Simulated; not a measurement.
# The substitutional impurity P_Al in Al2O3 (R-3c) at charge +1, part 2 of 2

One charge state (+1) of a substitutional impurity in Al2O3 (R-3c), run in a cell of 80 host atoms with 1 Al taken out and 1 P put in.

Plane-wave PAW DFT, PBEsol; relaxation and single points of a defect supercell at fixed charge in a uniform background.

So far: The structure; Relaxation, PBEsol.

### 2. Relaxation, PBEsol (continued)

Level of this step: plane-wave PAW DFT, PBEsol; relaxation of all atoms of a defect supercell at fixed charge in a uniform background; PAW set soft_1.

Relaxation path:

| step | energy less that of the first step (eV) | largest force component (eV/Å) |
| --- | --- | --- |
| 1 | 0.0000 | 2.2106 |
| 2 | -1.2355 | 1.3683 |
| 3 | -1.9312 | 0.3616 |
| 4 | -2.0198 | 0.2525 |
| 5 | -2.0430 | 0.2929 |
| 6 | -2.0503 | 0.2994 |
| 7 | -2.0731 | 0.2815 |
| 8 | -2.1170 | 0.3428 |
| 9 | -1.4673 | 4.8351 |
| 10 | -2.2491 | 0.3506 |
| 11 | -2.2595 | 0.0902 |
| 12 | -2.2599 | 0.0051 |
| 13 | -2.2599 | 0.0051 |

Relaxation step 9 was tried and not accepted.

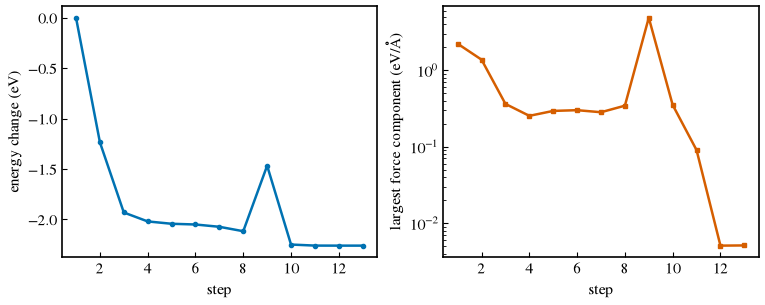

Energy and largest force along the relaxation.

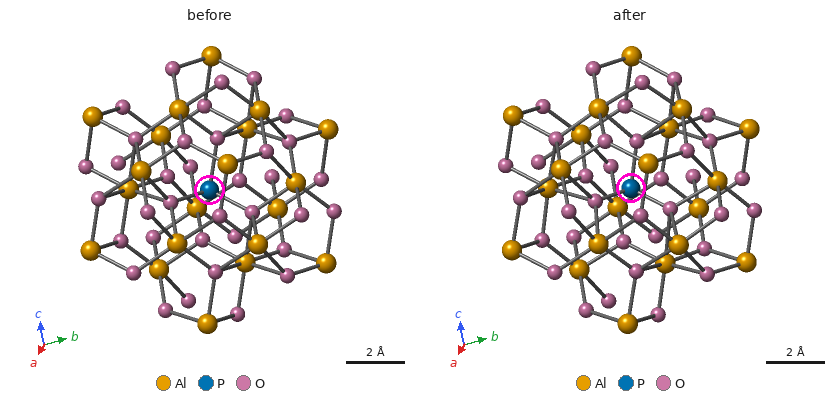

Before and after: the atoms that start within 5 Å of the centre. P2, which moves most, is ringed if it is among them.

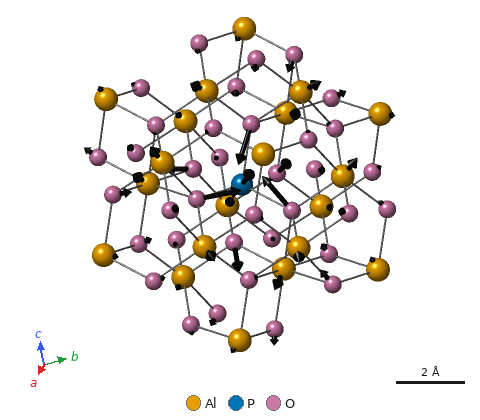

Displacements in the relaxation from the typed sites near the centre, exaggerated, the mean shift taken out; the longest in the cell stands for 0.16 Å.

The atoms that moved most (Å, from the sites as typed, ahead of the random displacement, the mean shift of all atoms taken out):

| atom | dx | dy | dz | length |
| --- | --- | --- | --- | --- |
| P2 | 0.000 | 0.000 | 0.158 | 0.158 |
| O20 | 0.102 | 0.096 | 0.011 | 0.141 |
| O49 | -0.134 | 0.040 | 0.011 | 0.141 |
| O26 | 0.032 | -0.136 | 0.011 | 0.141 |
| O47 | 0.012 | 0.075 | -0.070 | 0.103 |
| O18 | 0.059 | -0.048 | -0.070 | 0.103 |
| O25 | -0.071 | -0.027 | -0.069 | 0.103 |
| Al53 | 0.009 | -0.043 | -0.049 | 0.066 |

The largest force component ends at 0.0051 eV/Å, within the tolerance of 0.02 eV/Å. The energy fell by 2.26 eV, counted from the randomly displaced start.

Neighbours of P2 at the end:

| atom | distance (Å) |
| --- | --- |
| O20 | 1.675 |
| O49 | 1.675 |
| O26 | 1.675 |
| O25 | 2.183 |
| O18 | 2.183 |
| O47 | 2.183 |
| Al1 | 2.770 |
| Al63 | 2.871 |
| Al53 | 2.871 |
| Al33 | 2.871 |

### 3. Single point on the relaxed structure

The relaxed structure is kept and the sampling changed to a 2×2×2 shifted mesh. This run also reports how far each state near the gap is spread, and the spin density at the nuclei.

The sampling is now a 2×2×2 shifted mesh.

File qp1_M1.point/input.yaml:

```yaml
crystal:
  checkpoint: "../qp1_M1.relax.run"
  host: checkpoint
total_charge: 1
basis:
  ecutwfc: 420
  xc_grid: 2
hamiltonian:
  xc: pbesol
  pseudopotentials: { kind: paw, paw: { folder: soft_1 }, xc_functional: pbe }
kpoints:
  mp_grid: { grid: [2, 2, 2], shift: [0.5, 0.5, 0.5] }
magnetization:
  spin_polarized: true
  initial_magnetization: 1
  spin_locking: { lock_magnetization: hard }
scf:
  occupations: { method: fermi_dirac, width: 0.01 }
  max_iter: 80
output:
  forces: true
  eigenvalues: true
  charged_corrections:
    epsilon: [3.29, 3.29, 3.26]
    static_epsilon: [9.66, 9.66, 11.75]
    defect_position: [0.426023, 0.426023, 0.426023]
  eigenstates: { localisation: true }
  populations: true
  efg: {}
checkpoint:
  read: "../qp1_M1.relax.run"
  write: "../qp1_M1.point.run"
  compress: false
  write_wavefunctions: false
  write_every: 100000
```

Run with:

```bash
> dft run input.yaml --threads 4 --pin off --max-ram 7536MiB --backend cpu --events-out ev --progress --plain --runs-dir out
```

Numbers of over 12 decimals in the logs are rounded to 6 here.

The log of the run:

```text
[...]
Warning: the atoms were moved onto the symmetric positions of the space group found under crystal.symmetry.tolerance 1.0e-5 (fractional; [...]
Warning: checkpoint.read: the run can stay near the saved state's solution: 65 site(s) moved relative to the saved geometry (max |Δs| = 7.415e-6 fractional); [...]
crystal.checkpoint: the structure is that of <dir>, a `relax` run, at its step 13: its result, under pbesol at a charge of 1 e; 80 atoms read, 0 with a starting moment; crystal.structure_sha256 for this input is
[...]
Crystal: 80 atoms, lattice volume = 684.717 Å³
Basis set: ecut = 420 eV, 13355 PW (Γ), exchange–correlation on 144×144×144 points (8 copies of the dense FFT grid, shifted against one another)
Bands: 273, of which v1, the nominal top of the filled ones, is band 193 counted from 1 (192 counted from 0)
Symmetry: 3 space group operations
[...]
k-points: 2 of 8 (time reversal used)
[...]
Starting moments: Σ|m| = 1 μB on 80 of 80 sites; this step starts from the density that it was given
[...]
SCF iter   6: F=-44050.594495 eV  HF=-44050.594495 eV  |F-HF|=4.95e-9  |Δ(HF+E_count)|=   1.05e-7  Δρ=1.31e-6 (↑1.31e-6 ↓1.22e-6)  dr2=3.39e-8  dr2_m=6.40e-10  M=1.000 μB ∫|m|=1.048 μB  ethr=2.60e-11  ⟨swp⟩=13.0  Hψ=6036  notcnv=0
SCF 1 converged in 6 iterations: F = -44050.594495 eV  dr2 = 3.39e-8
[...]
SCF converged after 6 iterations
Stability checked in part: among states of this total moment the steps that led to this state did not find it unstable. No probe was made; neither looks for a lower state of another moment (fixed_total_moment; see scf.lower_state_search)
Magnetization: 1.0000 μB (193.0000 up, 192.0000 down)
Absolute magnetization: 1.0502 μB (∫|ρ↑−ρ↓|, with the PAW one-centre terms)
[...]
Per-site moments (μB) at R_I (Å): [(-0.000465831, 0.778824), (0.192143, 0.690826), (8.568150738718825e-5, 0.764794), [... 77 left out ...]
Free energy (F): -44050.594495 eV
[...]
Internal energy: -44050.594495 eV  (E = F + TS)
E sigma→0 (E₀):  -44050.594495 eV
Fermi energy:    11.211144 (↑ 12.377675, ↓ 9.583155) eV
[...]
--- Forces (eV/Å), atoms counted from 1 ---
  atom   1  Al    -0.00000000    -0.00000000     0.01882467
  atom   2  P      0.00000000     0.00000000     0.00953880
  [... 15 atoms left out ...]
  atom  18  O      0.00212631    -0.01573584    -0.01765975
  [... 1 atom left out ...]
  atom  20  O     -0.01847440    -0.01100581     0.02527860
  [... 4 atoms left out ...]
  atom  25  O     -0.01469079     0.00602648    -0.01765975
  atom  26  O     -0.00029411     0.02150221     0.02527860
  [... 6 atoms left out ...]
  atom  33  Al     0.00880692     0.00781904    -0.00166256
  [... 13 atoms left out ...]
  atom  47  O      0.01256448     0.00970936    -0.01765975
  [... 1 atom left out ...]
  atom  49  O      0.01876852    -0.01049639     0.02527860
  [... 3 atoms left out ...]
  atom  53  Al    -0.01117495     0.00371749    -0.00166256
  [... 27 atoms left out ...]
  max |Σ_I F_I| component: 6.47e-6 eV/Å
--- PAW observables at the nuclei: V_zz in 10²¹ V/m², potentials from the cell's mean, atoms counted from 1 ---
  atom   1  Al V_zz =    +0.513453   η = 0.0000   by run symmetry: allowed
            electrostatic potential = -1231.594183 V   contact ρ = 10081.441833 e/Å³   contact ρ_s (e/Å³): all electrons -0.000182, valence +0.000234
  atom   2  P  V_zz =    -5.407233   η = 0.0000   by run symmetry: allowed
[...]
atom  18  O  V_zz =    -3.587226   η = 0.4814   by run symmetry: allowed
[...]
atom  20  O  V_zz =    +9.367292   η = 0.4928   by run symmetry: allowed
[...]
atom  25  O  V_zz =    -3.587226   η = 0.4814   by run symmetry: allowed
[...]
atom  26  O  V_zz =    +9.367292   η = 0.4928   by run symmetry: allowed
[...]
atom  33  Al V_zz =    +1.543050   η = 0.3308   by run symmetry: allowed
[...]
atom  47  O  V_zz =    -3.587226   η = 0.4814   by run symmetry: allowed
[...]
atom  49  O  V_zz =    +9.367292   η = 0.4928   by run symmetry: allowed
[...]
atom  53  Al V_zz =    +1.543050   η = 0.3308   by run symmetry: allowed
[...]
F Makov-Payne    = n/a  (the rows are of the electrons' constant alone; dft place-levels tells what screens the charge)
[...]
--- Band table (eV) ---
[...]
[... further k-points left out ...]
--- Löwdin populations: 80 sites ---
  site symbol       q [e]    m [muB]
     0     Al      1.7595    -0.0039
     1      P      3.4107     0.4975
  [... 15 atoms left out ...]
    17      O      6.7467     0.0977
  [... 1 atom left out ...]
    19      O      6.6546     0.0424
  [... 4 atoms left out ...]
    24      O      6.7467     0.0977
    25      O      6.6546     0.0424
  [... 6 atoms left out ...]
    32     Al      1.7416    -0.0018
  [... 13 atoms left out ...]
    46      O      6.7467     0.0977
  [... 1 atom left out ...]
    48      O      6.6546     0.0424
  [... 3 atoms left out ...]
    52     Al      1.7416    -0.0018
  [... 27 atoms left out ...]
  spilling = 0.008065 (of n_electrons = 385.000000)
```

It took 77 s on 4 threads of Arm Neoverse V1, shared host; peak memory 3.6 GiB.

Under PBEsol at a 2×2×2 shifted mesh the largest force component on this structure is 0.03 eV/Å.

From eigenstates.tsv, first k-point; energies on the run's zero. The participation number counts the atoms that a state is spread over, of 80; bands count from 0.

| spin | band | energy (eV) | occupation | participation | largest share on | share |
| --- | --- | --- | --- | --- | --- | --- |
| down | 186 | 7.314 | 1.00 | 43.4 | O6 | 0.04 |
| down | 187 | 7.342 | 1.00 | 33.0 | O17 | 0.06 |
| down | 188 | 7.366 | 1.00 | 34.7 | O18 | 0.07 |
| down | 189 | 7.385 | 1.00 | 27.5 | O40 | 0.08 |
| down | 190 | 7.561 | 1.00 | 35.4 | O40 | 0.05 |
| down | 191 | 7.576 | 1.00 | 34.9 | O18 | 0.06 |
| down | 192 | 11.588 | 0.00 | 5.9 | P2 | 0.35 |
| down | 193 | 13.977 | 0.00 | 70.3 | P2 | 0.04 |
| down | 194 | 15.100 | 0.00 | 28.2 | P2 | 0.14 |
| down | 195 | 15.533 | 0.00 | 9.4 | P2 | 0.28 |
| down | 196 | 15.557 | 0.00 | 9.4 | P2 | 0.28 |
| up | 187 | 7.314 | 1.00 | 37.7 | O15 | 0.04 |
| up | 188 | 7.333 | 1.00 | 28.4 | O40 | 0.08 |
| up | 189 | 7.342 | 1.00 | 33.9 | O17 | 0.06 |
| up | 190 | 7.537 | 1.00 | 35.5 | O6 | 0.05 |
| up | 191 | 7.543 | 1.00 | 40.8 | O40 | 0.04 |
| up | 192 | 10.787 | 1.00 | 5.9 | P2 | 0.34 |
| up | 193 | 13.921 | 0.00 | 69.8 | P2 | 0.04 |
| up | 194 | 15.042 | 0.00 | 24.8 | P2 | 0.15 |
| up | 195 | 15.210 | 0.00 | 7.5 | P2 | 0.33 |
| up | 196 | 15.233 | 0.00 | 7.4 | P2 | 0.33 |
| up | 197 | 15.736 | 0.00 | 41.1 | P2 | 0.10 |

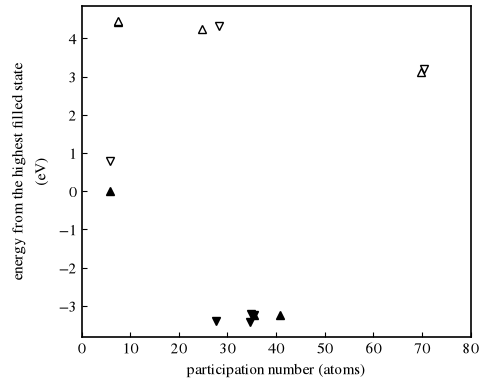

States next to the filling edge at the first k-point: energy against spread. Filled marks are occupied, open marks empty; triangles up and down are the spins.

Under PBEsol at the first k-point of a 2×2×2 shifted mesh, the highest filled state is spin up, spread over 6 of 80 atoms, and the lowest empty one, 0.80 eV above it, is spin down, spread over 6 of 80 atoms.

Löwdin populations of the atoms near the centre, and their excess over far atoms of the same element, which can also hold differences between inequivalent host sites (the log counts sites from 0):

| atom | distance from the centre (Å) | electrons | excess |
| --- | --- | --- | --- |
| P2 | 0.16 | 3.411 | - |
| O20 | 1.75 | 6.655 | -0.116 |
| O49 | 1.75 | 6.655 | -0.116 |
| O26 | 1.75 | 6.655 | -0.116 |
| O18 | 2.07 | 6.747 | -0.024 |
| O25 | 2.07 | 6.747 | -0.024 |
| O47 | 2.07 | 6.747 | -0.024 |
| Al1 | 2.61 | 1.760 | 0.022 |

The largest moments in the atoms' spheres: P2 0.19, O47 0.09, O18 0.09, O25 0.09, O20 0.05, O26 0.05 μB.

Contact couplings A = (2/3) μ0 ge μB gN μN ρs / (2S h), for each element's most abundant magnetic isotope:

| atom | isotope | distance from the centre (Å) | contact spin density (e/Å³) | A (MHz) |
| --- | --- | --- | --- | --- |
| P2 | 31P | 0.16 | 23.3 | 6245.5 |
| O18 | 17O | 2.07 | 0.716 | -64.3 |
| O25 | 17O | 2.07 | 0.716 | -64.3 |
| O47 | 17O | 2.07 | 0.716 | -64.3 |
| O20 | 17O | 1.75 | 0.648 | -58.2 |
| O26 | 17O | 1.75 | 0.648 | -58.2 |
| O49 | 17O | 1.75 | 0.648 | -58.2 |
| Al34 | 27Al | 3.56 | 0.0446 | 7.7 |
| Al54 | 27Al | 3.56 | 0.0446 | 7.7 |
| Al64 | 27Al | 3.57 | 0.0446 | 7.7 |

From the caveats of place-levels on the PBEsol run of this state at a 2×2×2 shifted mesh, each cut to its opening words:

- charge +1 (1 μB): the far atoms show a dipole or second moment of the defect's charge, for which the correction takes or leaves out 0.111 eV: further moments aren't read, and [...]

### 4. Outcome

```
charge                                                                 : +1
total moment                                                           : 1.00 μB, locked in the input
energy gained in the first finished relaxation of this state as set up : 2.26 eV, from the randomly displaced start
largest displacement from the ideal sites                              : 0.16 Å
neighbours of P2                                                       : O 1.67, O 1.67, O 1.67, O 2.18, O 2.18, O 2.18 Å
move of P2 off its site                                                : 0.16 Å
highest filled state at the first k-point                              : spin up, spread over 6 of 80 atoms
lowest empty state at the first k-point                                : 0.80 eV above it, spin down, spread over 6 of 80 atoms
largest moment in an atom's sphere                                     : 0.19 μB on P2
largest contact hyperfine coupling                                     : 6245 MHz (31P, P2)
```

In words: At charge +1 the cell relaxes by 2.26 eV from its start (a figure that depends in part on that start) in its first finished relaxation; after the last one (PBEsol) atoms stand up to 0.16 Å from the ideal sites; at the first k-point the highest filled state is spread over 6 of 80 atoms and the lowest empty one lies 0.80 eV above it. place-levels (PBEsol) holds charge +1 at 1 μB, and puts (+2/+1) at 3.79 eV (no change of the lowest state) and (+1/0) at 3.17 eV (no change of the lowest state) above the valence top, with a gap of 6.04 eV. The energy fell by 2.260 eV from the randomly displaced start; against the sites as typed, P2 ends farthest off, by 0.16 Å, once the mean shift is taken out. Against a neutral run at the same places, place-levels reads the difference in charge as narrow (1.14 Å where it is widest against the cell, wide from 1.36 Å); the carrier so read can be that of either run. Limits: PBEsol makes the gap too small and tends to spread out bound carriers.

[Logs are printed without paths, hosts, clocks, repeated set-up lines and the standing remarks that a program may print on its own settings, such as how far it seeks lower states.]

[Hosts, paths, dates, database ids (printed as entryN), source tags and the programs' standing remarks are cut or masked in the printed files.]

[A defect's name tells the site on which it was built; relaxed atoms can leave that site.]

[For some hosts the program warned that the k-mesh of the response run may be too coarse for force constants and the static dielectric constant; such warnings are not shown here.]
